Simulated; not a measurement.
## Single-point calculation, with input and output: W17S32 (charge +2) (part 1 of 2)

- system: W17S32 (defect cell, 49 atoms in the cell, total charge +2)
- method: DFT, PBE, dispersion d3bj, plane waves, PAW, no spin polarisation

The structure derives from a Materials Project entry.

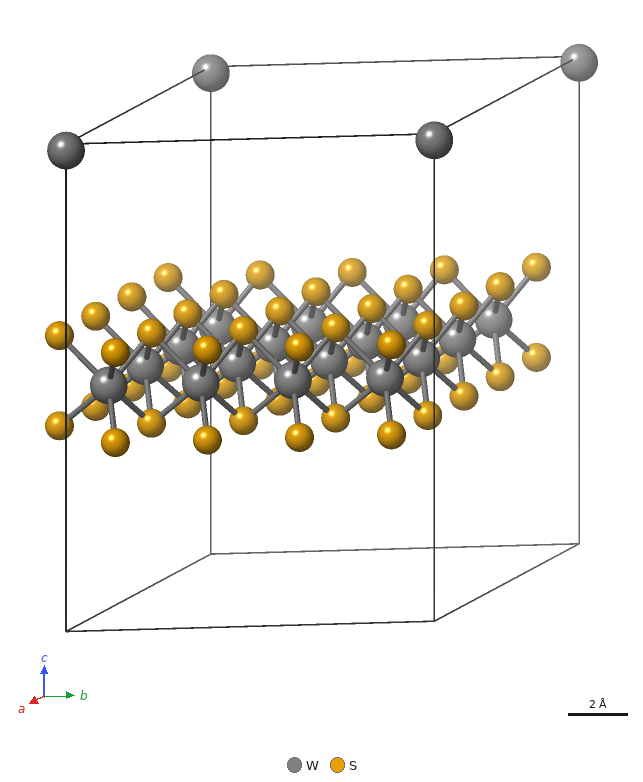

The structure as given in the input (ball-and-stick view of the cell of the calculation, with the vacuum cut short, seen slightly off an axis; bonded neighbours outside the cell are drawn too). An atom can appear more than once, as a periodic image.

Input file:
```yaml
crystal:
  lattice:
    - [6.3194333884, -10.9455797038, 0.0]
    - [6.3194333884, 10.9455797038, 0.0]
    - [0.0, 0.0, 16.939467192]
  atoms:
    - { symbol: W, position: [0.666676333, 0.0833303729, 0.0] }
    - { symbol: W, position: [0.41665404, 0.0833303729, 0.0] }
    - { symbol: W, position: [0.1666805583, 0.0833402792, 0.0] }
    - { symbol: W, position: [0.9166597208, 0.0833402792, 0.0] }
    - { symbol: W, position: [0.6666666667, 0.3333333333, 0.0] }
    - { symbol: W, position: [0.41665404, 0.333323667, 0.0] }
    - { symbol: W, position: [0.166662826, 0.3333256519, 0.0] }
    - { symbol: W, position: [0.9166696271, 0.333323667, 0.0] }
    - { symbol: W, position: [0.666676333, 0.58334596, 0.0] }
    - { symbol: W, position: [0.4166824957, 0.5833175043, 0.0] }
    - { symbol: W, position: [0.1666350087, 0.5833175043, 0.0] }
    - { symbol: W, position: [0.9166696271, 0.58334596, 0.0] }
    - { symbol: W, position: [0.6666743481, 0.833337174, 0.0] }
    - { symbol: W, position: [0.4166824957, 0.8333649913, 0.0] }
    - { symbol: W, position: [0.166662826, 0.833337174, 0.0] }
    - { symbol: W, position: [0.9166597208, 0.8333194417, 0.0] }
    - { symbol: S, position: [0.8333373819, 0.1666626181, 0.9069302848] }
    - { symbol: S, position: [0.5833292133, 0.1666584266, 0.9069389622] }
    - { symbol: S, position: [0.3333252362, 0.1666626181, 0.9069302848] }
    - { symbol: S, position: [0.0833245273, 0.1666490546, 0.9069404302] }
    - { symbol: S, position: [0.8333415734, 0.4166707867, 0.9069389622] }
    - { symbol: S, position: [0.5833292133, 0.4166707867, 0.9069389622] }
    - { symbol: S, position: [0.3333207396, 0.4166516803, 0.9069316751] }
    - { symbol: S, position: [0.0833309407, 0.4166516803, 0.9069316751] }
    - { symbol: S, position: [0.8333373819, 0.6666747638, 0.9069302848] }
    - { symbol: S, position: [0.5833483197, 0.6666792604, 0.9069316751] }
    - { symbol: S, position: [0.3333333333, 0.6666666667, 0.9069505828] }
    - { symbol: S, position: [0.0833309407, 0.6666792604, 0.9069316751] }
    - { symbol: S, position: [0.8333509454, 0.9166754727, 0.9069404302] }
    - { symbol: S, position: [0.5833483197, 0.9166690593, 0.9069316751] }
    - { symbol: S, position: [0.3333207396, 0.9166690593, 0.9069316751] }
    - { symbol: S, position: [0.0833245273, 0.9166754727, 0.9069404302] }
    - { symbol: S, position: [0.8333373819, 0.1666626181, 0.0930697152] }
    - { symbol: S, position: [0.5833292133, 0.1666584266, 0.0930610378] }
    - { symbol: S, position: [0.3333252362, 0.1666626181, 0.0930697152] }
    - { symbol: S, position: [0.0833245273, 0.1666490546, 0.0930595698] }
    - { symbol: S, position: [0.8333415734, 0.4166707867, 0.0930610378] }
    - { symbol: S, position: [0.5833292133, 0.4166707867, 0.0930610378] }
    - { symbol: S, position: [0.3333207396, 0.4166516803, 0.0930683249] }
    - { symbol: S, position: [0.0833309407, 0.4166516803, 0.0930683249] }
    - { symbol: S, position: [0.8333373819, 0.6666747638, 0.0930697152] }
    - { symbol: S, position: [0.5833483197, 0.6666792604, 0.0930683249] }
    - { symbol: S, position: [0.3333333333, 0.6666666667, 0.0930494172] }
    - { symbol: S, position: [0.0833309407, 0.6666792604, 0.0930683249] }
    - { symbol: S, position: [0.8333509454, 0.9166754727, 0.0930595698] }
    - { symbol: S, position: [0.5833483197, 0.9166690593, 0.0930683249] }
    - { symbol: S, position: [0.3333207396, 0.9166690593, 0.0930683249] }
    - { symbol: S, position: [0.0833245273, 0.9166754727, 0.0930595698] }
    - { symbol: W, position: [0.0, 0.0, 0.5] }
  host:
    lattice:
      - [3.1597166942, 0.0, 0.0]
      - [-1.5798583471, 2.7363949259, 0.0]
      - [0.0, 0.0, 16.939467192]
    atoms:
      - { symbol: W, position: [0.3333333333, 0.6666666667, 0.0] }
      - { symbol: S, position: [0.6666666667, 0.3333333333, 0.9069626205] }
      - { symbol: S, position: [0.6666666667, 0.3333333333, 0.0930373795] }
total_charge: 2
basis:
  ecutwfc: "400 eV"
  xc_grid: 4
kpoints:
  mp_grid: { grid: [2, 2, 2], shift: [0.0, 0.0, 0.0] }
hamiltonian:
  xc: pbe
  dispersion: d3bj
scf:
  occupations: { method: gaussian, width: 0.01 }
  algorithm: density_mixing
output:
  forces: true
  eigenvalues: true
```

Hardware: 4 threads of Intel Xeon (Sapphire Rapids), 32 GiB of memory available, shared host.

Launched with:
```bash
dft run input.yaml --threads 4 --pin off --max-ram 10240MiB --backend cpu --events-out ev --progress --plain --runs-dir out
```

Output:
```
Warning: basis.ecutwfc = 400 eV is below the records' recommended 420 eV, and the density's cutoff is lower with it unless basis.ecutrho_ratio is high enough to keep the records' density cutoff: compare with a run at a higher cutoff
Engine: dft, x86_64-unknown-linux-gnu
Pseudopotentials: kind: paw
Pseudopotential: W, paw, valence charge 14, recommended cutoff 420 eV (normal), W.paw
Pseudopotential: S, paw, valence charge 6, recommended cutoff 420 eV (normal), S.paw
Functional definition: PBE
  parameter kappa = 0.804
  parameter beta = 0.06672455060314922
  exchange = pbe_x(kappa = kappa, mu = beta*pi^2/3)
  correlation = pbe_c(beta = beta)
Crystal: 49 atoms, lattice volume = 2343.401 Å³
Basis set: ecut = 400 eV, 42637 PW (Γ), exchange–correlation on 360×360×480 points (64 copies of the dense FFT grid, shifted against one another)
Bands: 263, of which v1, the nominal top of the filled ones, is band 214 counted from 1 (213 counted from 0)
Symmetry: 12 space group operations
Space group: P-6m2 (ITA 187), of the structure as read, at distance tolerance 1.3e-4 Å
k-points: 4 of 8
Non-local potential: W, projectors of the file, l = 0: 3, l = 1: 2, l = 2: 2, l = 3: 1
Non-local potential: S, projectors of the file, l = 0: 2, l = 1: 2, l = 2: 2
PAW form: soft (Blöchl's): semilocal exchange-correlation on the pseudo side does not see the compensation charge
PAW one-centre angular grid: W, 590 points (default); XC on 64 Gauss nodes
PAW one-centre angular grid: S, 110 points (default); XC on 64 Gauss nodes
Initial density: superposition of atomic densities (neutral atoms scaled as one to the charged cell's electrons: chi_scale 0, normalization atom), corrected by the library's trained network
Initial wavefunctions: pseudopotential atomic-orbital guess
Functional: x = pbe(κ = 0.804, μ = 0.2195149727645171), c = pbe(β = 0.06672455060314922)
SCF iter   1: F=—  HF=-205471.741306 eV  |F-HF|=—  |Δ(HF+E_count)|=         —  Δρ=3.38e-2  dr2=2.41e2  ethr=1.77e-3  ⟨swp⟩=9.5  Hψ=5471  notcnv=0  defer=24
preconditioner: auto → LDOS  [insulator: Δε(μ)=0.324 eV  Ē_g=8.158 eV  σ=0.010 eV  W_gap=0.81  n_scr=328 (ndim 8)  ℏωp=13.1 eV  f_vac=0.583  D(μ)=211.55/eV (n_scr^D=2618)  ε∞_Penn≈3.6  β→1.0]
SCF iter   2: F=—  HF=-206742.657513 eV  |F-HF|=—  |Δ(HF+E_count)|=    1.27e3  Δρ=2.62e-1  dr2=2.77e4  ethr=1.77e-3  ⟨swp⟩=44.8  Hψ=40249  notcnv=8  defer=155  recentre
SCF iter   3: F=—  HF=-205459.151371 eV  |F-HF|=—  |Δ(HF+E_count)|=    1.28e3  Δρ=2.16e-2  dr2=9.18e1  ethr=1.77e-3  ⟨swp⟩=24.2  Hψ=16156  notcnv=2  defer=168
SCF iter   4: F=—  HF=-205459.948751 eV  |F-HF|=—  |Δ(HF+E_count)|=   7.97e-1  Δρ=4.65e-2  dr2=1.90e2  ethr=1.77e-3  ⟨swp⟩=7.0  Hψ=2494  notcnv=0  defer=95
automatic band count: iteration 4 solves 248 bands in place of 263: the levels show a gap, and the empty bands left out lie too high to hold charge; the band table lists the bands solved (type scf.n_extra_bands for more)
SCF iter   5: F=—  HF=-205455.412763 eV  |F-HF|=—  |Δ(HF+E_count)|=    4.54e0  Δρ=2.04e-2  dr2=2.55e1  ethr=1.77e-3  ⟨swp⟩=4.5  Hψ=1766  notcnv=0  defer=94
SCF iter   6: F=—  HF=-205457.082912 eV  |F-HF|=—  |Δ(HF+E_count)|=    1.67e0  Δρ=4.41e-2  dr2=2.13e2  ethr=1.77e-3  ⟨swp⟩=7.0  Hψ=2877  notcnv=0  defer=112  recentre
SCF iter   7: F=—  HF=-205454.482663 eV  |F-HF|=—  |Δ(HF+E_count)|=    2.60e0  Δρ=1.62e-2  dr2=1.90e1  ethr=1.77e-3  ⟨swp⟩=5.2  Hψ=1979  notcnv=0  defer=117
SCF iter   8: F=—  HF=-205454.085244 eV  |F-HF|=—  |Δ(HF+E_count)|=   3.97e-1  Δρ=1.77e-2  dr2=1.84e1  ethr=1.77e-3  ⟨swp⟩=7.5  Hψ=1831  notcnv=0  defer=101
SCF iter   9: F=—  HF=-205453.609380 eV  |F-HF|=—  |Δ(HF+E_count)|=   4.76e-1  Δρ=1.62e-2  dr2=1.79e1  ethr=1.77e-3  ⟨swp⟩=2.8  Hψ=999  notcnv=0  defer=99
SCF iter  10: F=—  HF=-205452.599284 eV  |F-HF|=—  |Δ(HF+E_count)|=    1.01e0  Δρ=1.59e-2  dr2=1.69e1  ethr=1.77e-3  ⟨swp⟩=5.5  Hψ=4684  notcnv=0  defer=132
automatic band count: iteration 10 solves 263 bands in place of 248: the fill leaves degenerate levels part filled, so the SCF keeps every band
SCF iter  11: F=—  HF=-205452.254684 eV  |F-HF|=—  |Δ(HF+E_count)|=   3.45e-1  Δρ=1.63e-2  dr2=5.96e0  ethr=1.77e-3  ⟨swp⟩=3.0  Hψ=1248  notcnv=0  defer=133
SCF iter  12: F=—  HF=-205452.487539 eV  |F-HF|=—  |Δ(HF+E_count)|=   2.33e-1  Δρ=1.40e-2  dr2=1.58e1  ethr=1.39e-3  ⟨swp⟩=2.5  Hψ=1596  notcnv=0  defer=135  recentre
SCF iter  13: F=—  HF=-205452.990810 eV  |F-HF|=—  |Δ(HF+E_count)|=   5.03e-1  Δρ=3.08e-2  dr2=1.57e2  ethr=1.39e-3  ⟨swp⟩=1.8  Hψ=1141  notcnv=0  defer=136
SCF iter  14: F=—  HF=-205453.175945 eV  |F-HF|=—  |Δ(HF+E_count)|=   1.85e-1  Δρ=3.17e-2  dr2=1.60e2  ethr=1.39e-3  ⟨swp⟩=1.2  Hψ=982  notcnv=0  defer=136
SCF iter  15: F=—  HF=-205452.482410 eV  |F-HF|=—  |Δ(HF+E_count)|=   6.94e-1  Δρ=3.16e-2  dr2=1.58e2  ethr=1.39e-3  ⟨swp⟩=1.2  Hψ=978  notcnv=0  defer=136
SCF iter  16: F=—  HF=-205452.135948 eV  |F-HF|=—  |Δ(HF+E_count)|=   3.46e-1  Δρ=1.30e-2  dr2=1.39e1  ethr=1.39e-3  ⟨swp⟩=1.2  Hψ=1220  notcnv=0  defer=137
SCF iter  17: F=—  HF=-205452.155361 eV  |F-HF|=—  |Δ(HF+E_count)|=   1.94e-2  Δρ=1.27e-2  dr2=1.49e1  ethr=1.39e-3  ⟨swp⟩=1.0  Hψ=896  notcnv=0  defer=137
SCF iter  18: F=—  HF=-205452.060468 eV  |F-HF|=—  |Δ(HF+E_count)|=   9.49e-2  Δρ=1.56e-2  dr2=4.97e0  ethr=1.39e-3  ⟨swp⟩=1.0  Hψ=896  notcnv=0  defer=137
SCF iter  19: F=—  HF=-205452.036994 eV  |F-HF|=—  |Δ(HF+E_count)|=   2.35e-2  Δρ=1.21e-2  dr2=7.20e0  ethr=1.16e-3  ⟨swp⟩=1.2  Hψ=1059  notcnv=0  defer=135
SCF iter  20: F=—  HF=-205452.302651 eV  |F-HF|=—  |Δ(HF+E_count)|=   2.66e-1  Δρ=3.16e-2  dr2=1.58e2  ethr=1.16e-3  ⟨swp⟩=1.2  Hψ=1037  notcnv=0  defer=135  recentre
SCF iter  21: F=—  HF=-205452.004113 eV  |F-HF|=—  |Δ(HF+E_count)|=   2.99e-1  Δρ=1.06e-2  dr2=9.86e0  ethr=1.16e-3  ⟨swp⟩=1.0  Hψ=1212  notcnv=0  defer=133
SCF iter  22: F=—  HF=-205452.009545 eV  |F-HF|=—  |Δ(HF+E_count)|=   5.43e-3  Δρ=8.08e-3  dr2=6.39e0  ethr=1.16e-3  ⟨swp⟩=1.0  Hψ=896  notcnv=0  defer=133
SCF iter  23: F=—  HF=-205451.994951 eV  |F-HF|=—  |Δ(HF+E_count)|=   1.46e-2  Δρ=4.41e-3  dr2=4.37e-1  ethr=1.16e-3  ⟨swp⟩=1.0  Hψ=896  notcnv=0  defer=133
SCF iter  24: F=—  HF=-205451.995263 eV  |F-HF|=—  |Δ(HF+E_count)|=   3.12e-4  Δρ=3.99e-3  dr2=1.48e-1  ethr=1.02e-4  ⟨swp⟩=1.0  Hψ=896  notcnv=0  defer=156
SCF iter  25: F=—  HF=-205451.995854 eV  |F-HF|=—  |Δ(HF+E_count)|=   5.91e-4  Δρ=4.40e-3  dr2=3.82e-1  ethr=3.46e-5  ⟨swp⟩=1.5  Hψ=901  notcnv=0  defer=156  recentre
SCF iter  26: F=—  HF=-205451.996239 eV  |F-HF|=—  |Δ(HF+E_count)|=   3.85e-4  Δρ=5.14e-3  dr2=1.21e0  ethr=3.46e-5  ⟨swp⟩=1.0  Hψ=896  notcnv=0  defer=156
SCF iter  27: F=—  HF=-205452.001500 eV  |F-HF|=—  |Δ(HF+E_count)|=   5.26e-3  Δρ=8.97e-3  dr2=7.70e0  ethr=3.46e-5  ⟨swp⟩=1.0  Hψ=896  notcnv=0  defer=156  recentre
SCF iter  28: F=—  HF=-205452.010919 eV  |F-HF|=—  |Δ(HF+E_count)|=   9.42e-3  Δρ=7.24e-3  dr2=6.25e0  ethr=3.46e-5  ⟨swp⟩=1.0  Hψ=896  notcnv=0  defer=156
SCF iter  29: F=—  HF=-205452.024554 eV  |F-HF|=—  |Δ(HF+E_count)|=   1.36e-2  Δρ=6.32e-3  dr2=6.13e0  ethr=3.46e-5  ⟨swp⟩=1.0  Hψ=896  notcnv=0  defer=156
SCF iter  30: F=—  HF=-205452.003296 eV  |F-HF|=—  |Δ(HF+E_count)|=   2.13e-2  Δρ=7.03e-3  dr2=5.71e0  ethr=3.46e-5  ⟨swp⟩=1.0  Hψ=896  notcnv=0  defer=156
SCF iter  31: F=—  HF=-205452.000339 eV  |F-HF|=—  |Δ(HF+E_count)|=   2.96e-3  Δρ=6.68e-3  dr2=4.53e0  ethr=3.46e-5  ⟨swp⟩=1.0  Hψ=896  notcnv=0  defer=156
SCF iter  32: F=—  HF=-205451.997610 eV  |F-HF|=—  |Δ(HF+E_count)|=   2.73e-3  Δρ=6.96e-3  dr2=4.20e0  ethr=3.46e-5  ⟨swp⟩=2.0  Hψ=910  notcnv=0  defer=156
SCF iter  33: F=—  HF=-205451.997557 eV  |F-HF|=—  |Δ(HF+E_count)|=   5.33e-5  Δρ=6.61e-3  dr2=3.76e0  ethr=3.46e-5  ⟨swp⟩=1.0  Hψ=1054  notcnv=0  defer=156
SCF iter  34: F=—  HF=-205451.997446 eV  |F-HF|=—  |Δ(HF+E_count)|=   1.11e-4  Δρ=5.56e-3  dr2=2.58e0  ethr=3.46e-5  ⟨swp⟩=2.0  Hψ=915  notcnv=0  defer=156
SCF iter  35: F=—  HF=-205452.001185 eV  |F-HF|=—  |Δ(HF+E_count)|=   3.74e-3  Δρ=2.69e-3  dr2=3.89e-1  ethr=3.46e-5  ⟨swp⟩=2.8  Hψ=933  notcnv=0  defer=157
SCF iter  36: F=—  HF=-205452.072226 eV  |F-HF|=—  |Δ(HF+E_count)|=   7.10e-2  Δρ=1.75e-2  dr2=3.88e1  ethr=3.46e-5  ⟨swp⟩=2.8  Hψ=1085  notcnv=0  defer=157  recentre
SCF iter  37: F=—  HF=-205452.041107 eV  |F-HF|=—  |Δ(HF+E_count)|=   3.11e-2  Δρ=1.43e-2  dr2=2.64e1  ethr=3.46e-5  ⟨swp⟩=2.0  Hψ=900  notcnv=0  defer=157
SCF iter  38: F=—  HF=-205452.002731 eV  |F-HF|=—  |Δ(HF+E_count)|=   3.84e-2  Δρ=3.36e-3  dr2=1.36e0  ethr=3.46e-5  ⟨swp⟩=2.2  Hψ=901  notcnv=0  defer=157
SCF iter  39: F=—  HF=-205451.998608 eV  |F-HF|=—  |Δ(HF+E_count)|=   4.12e-3  Δρ=2.84e-3  dr2=4.10e-1  ethr=3.46e-5  ⟨swp⟩=1.5  Hψ=898  notcnv=0  defer=156
SCF iter  40: F=—  HF=-205452.023155 eV  |F-HF|=—  |Δ(HF+E_count)|=   2.45e-2  Δρ=1.39e-2  dr2=3.49e0  ethr=3.46e-5  ⟨swp⟩=2.0  Hψ=1064  notcnv=0  defer=156  recentre
SCF iter  41: F=—  HF=-205451.997649 eV  |F-HF|=—  |Δ(HF+E_count)|=   2.55e-2  Δρ=1.25e-3  dr2=9.26e-2  ethr=3.46e-5  ⟨swp⟩=1.8  Hψ=902  notcnv=0  defer=156
SCF iter  42: F=—  HF=-205451.997417 eV  |F-HF|=—  |Δ(HF+E_count)|=   2.32e-4  Δρ=6.19e-4  dr2=1.63e-2  ethr=2.16e-5  ⟨swp⟩=1.5  Hψ=902  notcnv=0  defer=156
SCF iter  43: F=—  HF=-205451.997419 eV  |F-HF|=—  |Δ(HF+E_count)|=   2.01e-6  Δρ=4.29e-4  dr2=4.15e-3  ethr=3.82e-6  ⟨swp⟩=1.8  Hψ=997  notcnv=0  defer=156
SCF iter  44: F=—  HF=-205451.997404 eV  |F-HF|=—  |Δ(HF+E_count)|=   1.50e-5  Δρ=3.15e-4  dr2=2.34e-3  ethr=9.70e-7  ⟨swp⟩=1.8  Hψ=1114  notcnv=0  defer=156
SCF iter  45: F=—  HF=-205451.997477 eV  |F-HF|=—  |Δ(HF+E_count)|=   7.35e-5  Δρ=5.65e-4  dr2=8.11e-3  ethr=5.46e-7  ⟨swp⟩=1.5  Hψ=908  notcnv=0  defer=156  recentre
SCF iter  46: F=—  HF=-205451.997388 eV  |F-HF|=—  |Δ(HF+E_count)|=   8.93e-5  Δρ=2.64e-4  dr2=1.33e-3  ethr=5.46e-7  ⟨swp⟩=1.0  Hψ=896  notcnv=0  defer=156
SCF iter  47: F=—  HF=-205451.997411 eV  |F-HF|=—  |Δ(HF+E_count)|=   2.26e-5  Δρ=4.69e-4  dr2=4.38e-3  ethr=3.10e-7  ⟨swp⟩=1.8  Hψ=995  notcnv=0  defer=156  recentre
SCF iter  48: F=—  HF=-205451.997458 eV  |F-HF|=—  |Δ(HF+E_count)|=   4.73e-5  Δρ=8.78e-4  dr2=2.22e-2  ethr=3.10e-7  ⟨swp⟩=1.0  Hψ=896  notcnv=0  defer=156
SCF iter  49: F=—  HF=-205451.997342 eV  |F-HF|=—  |Δ(HF+E_count)|=   1.16e-4  Δρ=2.04e-4  dr2=8.04e-4  ethr=3.10e-7  ⟨swp⟩=1.0  Hψ=896  notcnv=0  defer=156
SCF iter  50: F=—  HF=-205451.997342 eV  |F-HF|=—  |Δ(HF+E_count)|=   9.47e-8  Δρ=1.19e-4  dr2=3.32e-4  ethr=1.88e-7  ⟨swp⟩=1.5  Hψ=938  notcnv=0  defer=156
SCF iter  51: F=—  HF=-205451.997371 eV  |F-HF|=—  |Δ(HF+E_count)|=   2.84e-5  Δρ=2.39e-5  dr2=2.57e-5  ethr=7.75e-8  ⟨swp⟩=1.5  Hψ=898  notcnv=0  defer=156
SCF iter  52: F=—  HF=-205451.998761 eV  |F-HF|=—  |Δ(HF+E_count)|=   1.39e-3  Δρ=2.78e-5  dr2=2.38e-5  ethr=6.00e-9  ⟨swp⟩=3.2  Hψ=1560  notcnv=0  defer=159
SCF iter  53: F=—  HF=-205451.998762 eV  |F-HF|=—  |Δ(HF+E_count)|=   4.08e-7  Δρ=3.04e-5  dr2=2.45e-5  ethr=5.57e-9  ⟨swp⟩=1.8  Hψ=946  notcnv=0  defer=157
SCF iter  54: F=—  HF=-205451.998761 eV  |F-HF|=—  |Δ(HF+E_count)|=   5.13e-7  Δρ=1.98e-5  dr2=1.36e-5  ethr=5.57e-9  ⟨swp⟩=1.0  Hψ=896  notcnv=0  defer=156
SCF iter  55: F=—  HF=-205451.998761 eV  |F-HF|=—  |Δ(HF+E_count)|=   2.50e-7  Δρ=1.36e-5  dr2=8.26e-6  ethr=3.17e-9  ⟨swp⟩=1.0  Hψ=896  notcnv=0  defer=156
SCF iter  56: F=—  HF=-205451.998762 eV  |F-HF|=—  |Δ(HF+E_count)|=   5.03e-7  Δρ=9.22e-6  dr2=4.63e-6  ethr=1.93e-9  ⟨swp⟩=2.0  Hψ=963  notcnv=0  defer=156
SCF iter  57: F=—  HF=-205451.998761 eV  |F-HF|=—  |Δ(HF+E_count)|=   1.30e-7  Δρ=2.37e-5  dr2=1.06e-5  ethr=1.08e-9  ⟨swp⟩=1.5  Hψ=909  notcnv=0  defer=156  recentre
SCF iter  58: F=—  HF=-205451.998762 eV  |F-HF|=—  |Δ(HF+E_count)|=   4.37e-7  Δρ=5.80e-5  dr2=5.97e-5  ethr=1.08e-9  ⟨swp⟩=1.0  Hψ=896  notcnv=0  defer=156
SCF iter  59: F=—  HF=-205451.998761 eV  |F-HF|=—  |Δ(HF+E_count)|=   5.89e-7  Δρ=1.09e-5  dr2=2.70e-6  ethr=1.08e-9  ⟨swp⟩=1.5  Hψ=898  notcnv=0  defer=156
SCF iter  60: F=—  HF=-205451.998761 eV  |F-HF|=—  |Δ(HF+E_count)|=   7.68e-9  Δρ=4.27e-6  dr2=7.32e-7  ethr=6.30e-10  ⟨swp⟩=1.0  Hψ=896  notcnv=0  defer=156
SCF iter  61: F=—  HF=-205451.998761 eV  |F-HF|=—  |Δ(HF+E_count)|=   2.13e-7  Δρ=3.62e-5  dr2=2.31e-5  ethr=1.71e-10  ⟨swp⟩=2.0  Hψ=993  notcnv=0  defer=156  recentre
SCF iter  62: F=—  HF=-205451.998761 eV  |F-HF|=—  |Δ(HF+E_count)|=   1.81e-7  Δρ=7.53e-6  dr2=1.12e-6  ethr=1.71e-10  ⟨swp⟩=2.0  Hψ=914  notcnv=0  defer=156
SCF iter  63: F=—  HF=-205451.998761 eV  |F-HF|=—  |Δ(HF+E_count)|=   8.27e-9  Δρ=1.79e-6  dr2=1.38e-7  ethr=1.71e-10  ⟨swp⟩=1.8  Hψ=901  notcnv=0  defer=156
SCF iter  64: F=—  HF=-205451.998761 eV  |F-HF|=—  |Δ(HF+E_count)|=   1.49e-8  Δρ=5.11e-6  dr2=7.06e-7  ethr=2.34e-11  ⟨swp⟩=22.5  Hψ=7304  notcnv=0  recentre
SCF iter  65: F=—  HF=-205451.998761 eV  |F-HF|=—  |Δ(HF+E_count)|=   2.42e-9  Δρ=3.07e-6  dr2=3.31e-7  ethr=3.22e-11  ⟨swp⟩=1.0  Hψ=896  notcnv=0
SCF iter  66: F=—  HF=-205451.998761 eV  |F-HF|=—  |Δ(HF+E_count)|=   2.74e-9  Δρ=1.52e-6  dr2=1.37e-7  ethr=3.22e-11  ⟨swp⟩=1.0  Hψ=896  notcnv=0
SCF iter  67: F=—  HF=-205451.998761 eV  |F-HF|=—  |Δ(HF+E_count)|=   2.44e-9  Δρ=1.35e-6  dr2=1.16e-7  ethr=2.34e-11  ⟨swp⟩=2.0  Hψ=1458  notcnv=0
SCF iter  68: F=-205451.998761 eV  HF=-205451.998761 eV  |F-HF|=6.85e-8  |Δ(HF+E_count)|=  2.91e-11  Δρ=1.02e-6  dr2=9.00e-8  ethr=2.34e-11  ⟨swp⟩=2.0  Hψ=1899  notcnv=0
SCF 1 converged in 68 iterations: F = -205451.998761 eV  dr2 = 9.00e-8
  greatest PAW one-centre occupation: 1.000 electrons in one spin orbital (limit 2), on the W atom at site 48 (counted from 0), in its partial waves of l = 0
```

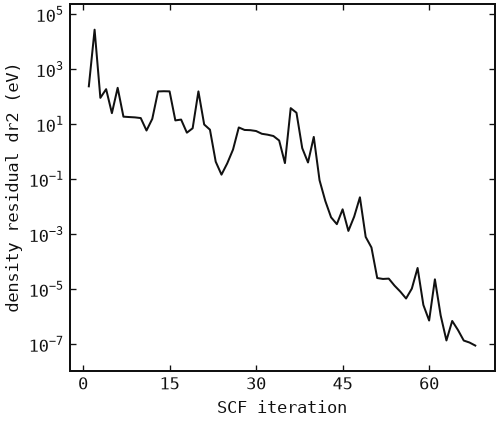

Convergence of the self-consistent field: density residual dr2 against the SCF iteration. The residual falls unevenly and jumps up by a factor of two or more 18 times on the way down.

Time and hardware: the run behind this (49 atoms in its input) needed 2.8 min of wall time on 4 threads of Intel Xeon Platinum 8488C (Sapphire Rapids). The machine was shared, so the time is rough. The program was a development build.
